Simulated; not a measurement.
# NH3 (singlet): from Hartree-Fock to the top rungs at distance N1–H4 = 2.233 Å, 6-31G, part 2 of 2

Gaussian basis; 6-31G, core rule «outside noble gas», up to 1 orbitals frozen. Earlier steps stand in the parts before.

## Step 12: CASSCF and MRCISD+Q, 2 electrons in 2 orbitals

Input file in.yaml:

```yaml
crystal:
  periodic: [false, false, false]
  atoms:
    - {symbol: N, position_ang: [0.033244, 0.058442, -0.093365]}
    - {symbol: H, position_ang: [0.971431, 0.071466, 0.287047]}
    - {symbol: H, position_ang: [-0.449702, 0.866723, 0.278819]}
    - {symbol: H, position_ang: [-0.983700, -1.750313, 0.731571]}
basis:
  gaussian: {orbitals: 6-31G}
correlation: {method: fic_mrcisd_q, electrons: outside_noble_gas, active_space: {window: {electrons: 2, orbitals: 2}}}
```

Command:

```bash
> dft run in.yaml --threads 1 --pin off --events-out ev --progress --plain --max-ram 2393MiB
```

Standard output, cut to the lines that bear on the results:

```text
Functional definition: HF
  name "HF"
  cite "Fock, Z. Phys. 61, 126 (1930) doi:10.1007/BF01340294"
  parent pbe
[...]
228 factors; integrals over basis functions are off by at most 3.0e-4 eV
[...]
mean field -1521.94480368 eV, -55.9304399240 hartree, gradient 4.5e-6 eV, S^2 0.000000; 0 other end points of the search recorded, 0 dependent functions left out; unrestricted orbitals would lower it
reference -1521.94480368 eV, -55.9304399240 hartree; 5, 5 occupied and 10, 10 virtual orbitals, 228 factors
state -1524.92965380 eV, -56.0401311426 hartree
contracted CI cycle   1: correlation 0.00000000 eV, 0.0000000000 hartree, residual 1.43e1 eV
contracted CI cycle   2: correlation -2.63220402 eV, -0.0967317137 hartree, residual 2.24e0 eV
contracted CI cycle   3: correlation -2.71898399 eV, -0.0999208188 hartree, residual 5.80e-1 eV
contracted CI cycle   4: correlation -2.72455127 eV, -0.1001254125 hartree, residual 1.50e-1 eV
contracted CI cycle   5: correlation -2.72496524 eV, -0.1001406257 hartree, residual 3.58e-2 eV
contracted CI cycle   6: correlation -2.72499459 eV, -0.1001417041 hartree, residual 1.29e-2 eV
contracted CI cycle   7: correlation -2.72499838 eV, -0.1001418433 hartree, residual 5.34e-3 eV
contracted CI cycle   8: correlation -2.72499917 eV, -0.1001418726 hartree, residual 2.73e-3 eV
contracted CI cycle   9: correlation -2.72499939 eV, -0.1001418805 hartree, residual 1.25e-3 eV
state -1524.92965380 eV, -56.0401311426 hartree; corrected -1527.76861635 eV, -56.1444610921 hartree
Total energy: -1527.76861635 eV, -56.1444610921 hartree
```

It took 0.21 s on 1 thread of Arm Neoverse V2, shared host.

From the report: 4 determinants; active occupations 1.48, 0.52.

## Step 13: CASSCF and NEVPT2, 2 electrons in 2 orbitals

Changes to in.yaml since step 12:

```diff
@@ -9,2 +9,2 @@
   gaussian: {orbitals: 6-31G}
-correlation: {method: fic_mrcisd_q, electrons: outside_noble_gas, active_space: {window: {electrons: 2, orbitals: 2}}}
+correlation: {method: sc_nevpt2, electrons: outside_noble_gas, active_space: {window: {electrons: 2, orbitals: 2}}}
```

Same command.

Standard output:

```text
Functional definition: HF
  name "HF"
  cite "Fock, Z. Phys. 61, 126 (1930) doi:10.1007/BF01340294"
  parent pbe
  exchange = exact_x
  correlation = 0
228 factors; integrals over basis functions are off by at most 3.0e-4 eV
mean field evaluation 1: about -1517.4780 eV, gradient 3.5e1 eV
mean field evaluation 2: about -1517.4770 eV, gradient 3.5e1 eV
mean field evaluation 4: about -1521.8613 eV, gradient 4.3e0 eV
mean field evaluation 8: about -1521.9448 eV, gradient 6.7e-4 eV
mean field -1521.94480368 eV, -55.9304399240 hartree, gradient 4.5e-6 eV, S^2 0.000000; 0 other end points of the search recorded, 0 dependent functions left out; unrestricted orbitals would lower it
reference -1521.94480368 eV, -55.9304399240 hartree; 5, 5 occupied and 10, 10 virtual orbitals, 228 factors
state -1524.92965380 eV, -56.0401311426 hartree
state -1524.92965380 eV, -56.0401311426 hartree; corrected -1527.36829995 eV, -56.1297497359 hartree
Total energy: -1527.36829995 eV, -56.1297497359 hartree
```

It took 0.09 s on 1 thread of Arm Neoverse V2, shared host.

From the report: 4 determinants; active occupations 1.48, 0.52.

## Step 14: CASSCF and MRCISD+Q, 8 electrons in 7 orbitals

Changes to in.yaml since step 13:

```diff
@@ -9,2 +9,2 @@
   gaussian: {orbitals: 6-31G}
-correlation: {method: sc_nevpt2, electrons: outside_noble_gas, active_space: {window: {electrons: 2, orbitals: 2}}}
+correlation: {method: fic_mrcisd_q, electrons: outside_noble_gas, active_space: {window: {electrons: 8, orbitals: 7}, shells: [{species: H, l: s, shell: 1}, {species: "N", l: s, shell: 2}, {species: "N", l: p, shell: 2}]}}
```

The command is unchanged.

Standard output, cut to the lines that bear on the results:

```text
Functional definition: HF
  name "HF"
  cite "Fock, Z. Phys. 61, 126 (1930) doi:10.1007/BF01340294"
  parent pbe
[...]
343 factors; integrals over basis functions are off by at most 2.3e-8 eV
[...]
mean field -1521.94476819 eV, -55.9304386196 hartree, gradient 4.5e-6 eV, S^2 0.000000; 0 other end points of the search recorded, 0 dependent functions left out; unrestricted orbitals would lower it
reference -1521.94476819 eV, -55.9304386196 hartree; 5, 5 occupied and 10, 10 virtual orbitals, 343 factors
state -1526.32595687 eV, -56.0914443341 hartree
contracted CI cycle   1: correlation 0.00000000 eV, 0.0000000000 hartree, residual 1.03e1 eV
contracted CI cycle   2: correlation -1.35712520 eV, -0.0498734312 hartree, residual 2.25e0 eV
contracted CI cycle   3: correlation -1.42257480 eV, -0.0522786598 hartree, residual 4.95e-1 eV
contracted CI cycle   4: correlation -1.42578619 eV, -0.0523966762 hartree, residual 1.30e-1 eV
contracted CI cycle   5: correlation -1.42600681 eV, -0.0524047837 hartree, residual 3.75e-2 eV
contracted CI cycle   6: correlation -1.42602512 eV, -0.0524054565 hartree, residual 1.02e-2 eV
contracted CI cycle   7: correlation -1.42602654 eV, -0.0524055089 hartree, residual 2.40e-3 eV
contracted CI cycle   8: correlation -1.42602662 eV, -0.0524055119 hartree, residual 6.37e-4 eV
state -1526.32595687 eV, -56.0914443341 hartree; corrected -1527.78153973 eV, -56.1449360174 hartree
Total energy: -1527.78153973 eV, -56.1449360174 hartree
Checks for a lower state left out: starts, orbital_swaps
```

Wall time 0.9 s (1 thread of Arm Neoverse V2, shared host).

From the report: 625 determinants; active occupations 2.00, 1.98, 1.97, 1.51, 0.49, 0.03, 0.02.

## Step 15: CASSCF and NEVPT2, 8 electrons in 7 orbitals

Input file in.yaml:

```yaml
crystal:
  periodic: [false, false, false]
  atoms:
    - {symbol: N, position_ang: [0.033244, 0.058442, -0.093365]}
    - {symbol: H, position_ang: [0.971431, 0.071466, 0.287047]}
    - {symbol: H, position_ang: [-0.449702, 0.866723, 0.278819]}
    - {symbol: H, position_ang: [-0.983700, -1.750313, 0.731571]}
basis:
  gaussian: {orbitals: 6-31G}
correlation: {method: sc_nevpt2, electrons: outside_noble_gas, active_space: {window: {electrons: 8, orbitals: 7}, shells: [{species: H, l: s, shell: 1}, {species: "N", l: s, shell: 2}, {species: "N", l: p, shell: 2}]}}
```

Same command.

Standard output:

```text
Functional definition: HF
  name "HF"
  cite "Fock, Z. Phys. 61, 126 (1930) doi:10.1007/BF01340294"
  parent pbe
  exchange = exact_x
  correlation = 0
343 factors; integrals over basis functions are off by at most 2.3e-8 eV
mean field evaluation 1: about -1517.4780 eV, gradient 3.5e1 eV
mean field evaluation 2: about -1517.4769 eV, gradient 3.5e1 eV
mean field evaluation 4: about -1521.8612 eV, gradient 4.3e0 eV
mean field evaluation 8: about -1521.9448 eV, gradient 6.7e-4 eV
mean field -1521.94476819 eV, -55.9304386196 hartree, gradient 4.5e-6 eV, S^2 0.000000; 0 other end points of the search recorded, 0 dependent functions left out; unrestricted orbitals would lower it
reference -1521.94476819 eV, -55.9304386196 hartree; 5, 5 occupied and 10, 10 virtual orbitals, 343 factors
state -1526.32595687 eV, -56.0914443341 hartree
state -1526.32595687 eV, -56.0914443341 hartree; corrected -1527.50945495 eV, -56.1349370864 hartree
Total energy: -1527.50945495 eV, -56.1349370864 hartree
Checks for a lower state left out: starts, orbital_swaps
```

Run time: 0.54 s. Hardware: 1 thread of Arm Neoverse V2, shared host.

From the report: 625 determinants; active occupations 2.00, 1.98, 1.97, 1.51, 0.49, 0.03, 0.02.

## Step 16: Full CI

Input file in.yaml:

```yaml
crystal:
  periodic: [false, false, false]
  atoms:
    - {symbol: N, position_ang: [0.033244, 0.058442, -0.093365]}
    - {symbol: H, position_ang: [0.971431, 0.071466, 0.287047]}
    - {symbol: H, position_ang: [-0.449702, 0.866723, 0.278819]}
    - {symbol: H, position_ang: [-0.983700, -1.750313, 0.731571]}
basis:
  gaussian: {orbitals: 6-31G}
correlation: {method: fci, electrons: outside_noble_gas}
```

Same command.

Standard output, cut to the lines that bear on the results:

```text
Functional definition: HF
  name "HF"
  cite "Fock, Z. Phys. 61, 126 (1930) doi:10.1007/BF01340294"
  parent pbe
[...]
343 factors; integrals over basis functions are off by at most 2.3e-8 eV
[...]
mean field -1521.94476819 eV, -55.9304386196 hartree, gradient 4.5e-6 eV, S^2 0.000000; 0 other end points of the search recorded, 0 dependent functions left out; unrestricted orbitals would lower it
[...]
unrestricted determinant -1524.70936527 eV, -56.0320356887 hartree, S^2 0.9464
1 core orbitals not correlated: weight in the atoms' cores, before any rotation towards them, 1.000 or more for the frozen orbitals, at most 0.000 for the correlated occupied ones
reference -1521.94476819 eV, -55.9304386196 hartree; 4, 4 occupied and 10, 10 virtual orbitals, 343 factors
state -1527.78669469 eV, -56.1451254589 hartree
Total energy: -1527.78669469 eV, -56.1451254589 hartree
```

Run time: 1.6 s. Hardware: 1 thread of Arm Neoverse V2, shared host.

From the report: 501,761 determinants, symmetry A'.

## Step 17: Natural occupations

Natural occupations of the FCI state about the gap (report; correlated orbitals 1 to 10): 1.983, 1.971, 1.967, 1.513, 0.482, 0.028, 0.026, 0.014, 0.007, 0.004. The count of effectively unpaired electrons, Σ n²(2 − n)², is 1.09; a single determinant of this spin has 0.

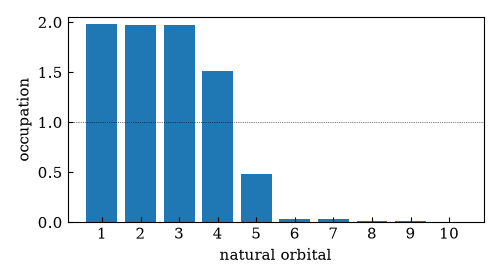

Natural occupations of the FCI state.

## Step 18: Misses and costs

The yardstick is full CI for this spin, exact in this basis with these frozen cores. Rows without a time come out of other runs: HF, MP2 and CCSD of CCSD(T), CCSDT of CCSDT(Q), CASSCF and MRCISD of the multireference runs. The times of RCCSD(T), UCCSD(T) include forces.

Differences are taken before rounding.

```tsv
method	energy from the lowest RHF (kJ/mol)	from FCI (kJ/mol)	time
RHF	0.0	+563.7	
UHF	-266.7	+296.9	
RMP2	-423.1	+140.5	
UMP2	-495.7	+67.9	
CISD	-487.4	+76.3	0.18 s
RCCSD	-541.2	+22.5	
UCCSD	-545.1	+18.5	
RCCSD(T)	-566.4	-2.8	0.24 s
UCCSD(T)	-553.1	+10.5	0.57 s
BCCD(T)	-564.7	-1.1	0.36 s
RCCSDT	-561.9	+1.8	
UCCSDT	-562.2	+1.5	
CISDTQ	-560.3	+3.3	0.48 s
RCCSDT(Q)	-564.1	-0.4	0.84 s
UCCSDT(Q)	-564.2	-0.6	2.4 s
RCCSDTQ	-563.4	+0.2	3.6 s
UCCSDTQ	-563.5	+0.2	19 s
CASSCF pair	-288.0	+275.7	
NEVPT2 pair	-523.3	+40.4	0.09 s
MRCISD pair	-550.9	+12.7	
MRCISD+Q pair	-561.9	+1.7	0.21 s
CASSCF valence	-422.7	+140.9	
NEVPT2 valence	-536.9	+26.7	0.54 s
MRCISD valence	-560.3	+3.3	
MRCISD+Q valence	-563.2	+0.5	0.9 s
FCI	-563.7	0	1.6 s
```

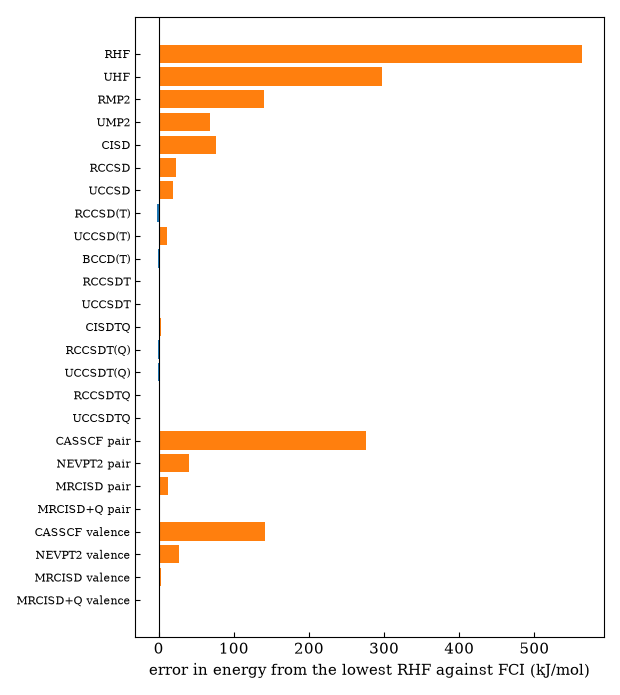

Error of each method against FCI.

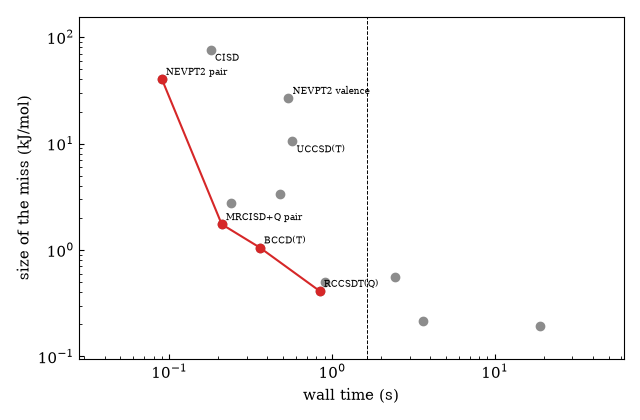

Miss against cost. Red marks the levels that no quicker level drawn beats (of those quicker than the yardstick), and the dashed line is the time of FCI. Only those levels and the largest misses are named. Times are from a shared host. Runs this short are mostly start-up, so their order is noise.

The program flags RCCSD(T), BCCD(T), RCCSDT(Q), UCCSDT(Q), RCCSDTQ, UCCSDTQ as in doubt (see the logs), so those rows may rest on another solution; read them beside their warnings.

## Step 19: Results

The summary covers parts 1 to 2.

| quantity | value |
| --- | --- |
| FCI below the RHF energy | -5.8419 eV |
| RMP2 from FCI | +140.5 kJ/mol |
| UMP2 from FCI | +67.9 kJ/mol |
| RCCSD from FCI | +22.5 kJ/mol |
| RCCSD(T) from FCI | -2.8 kJ/mol |
| UCCSD(T) from FCI | +10.5 kJ/mol |
| RCCSDT(Q) from FCI | -0.4 kJ/mol |
| UCCSDT(Q) from FCI | -0.6 kJ/mol |
| NEVPT2 pair from FCI | +40.4 kJ/mol |
| MRCISD+Q pair from FCI | +1.7 kJ/mol |
| NEVPT2 valence from FCI | +26.7 kJ/mol |
| levels within 1 kcal/mol (43 meV) | RCCSD(T), BCCD(T), RCCSDT, UCCSDT, CISDTQ, RCCSDT(Q), UCCSDT(Q), RCCSDTQ, UCCSDTQ, MRCISD+Q pair, MRCISD valence, MRCISD+Q valence |
| T1 diagnostic | 0.040 |
| effectively unpaired electrons | 1.09 |

**Reading.** RCCSD(T) misses by -2.8 kJ/mol, 0.5 % of the correlation energy. CCSD(T) misses by -2.8 kJ/mol on the restricted determinant and by +10.5 kJ/mol on the unrestricted one; the two need not hold the same state or core. RCCSD(T), BCCD(T), RCCSDT(Q), UCCSDT(Q) fall below full CI: unrestricted runs freeze a spin-polarised core, another one than full CI's, and coupled cluster isn't variational. The occupations show strong static correlation (1.1 unpaired electrons where one determinant has 0). Coupled cluster on one determinant still stays close here. Of the multireference levels listed MRCISD+Q valence comes nearest in total energy (+0.5 kJ/mol), which doesn't show that its space is the better one. These misses are within one basis, not against nature.
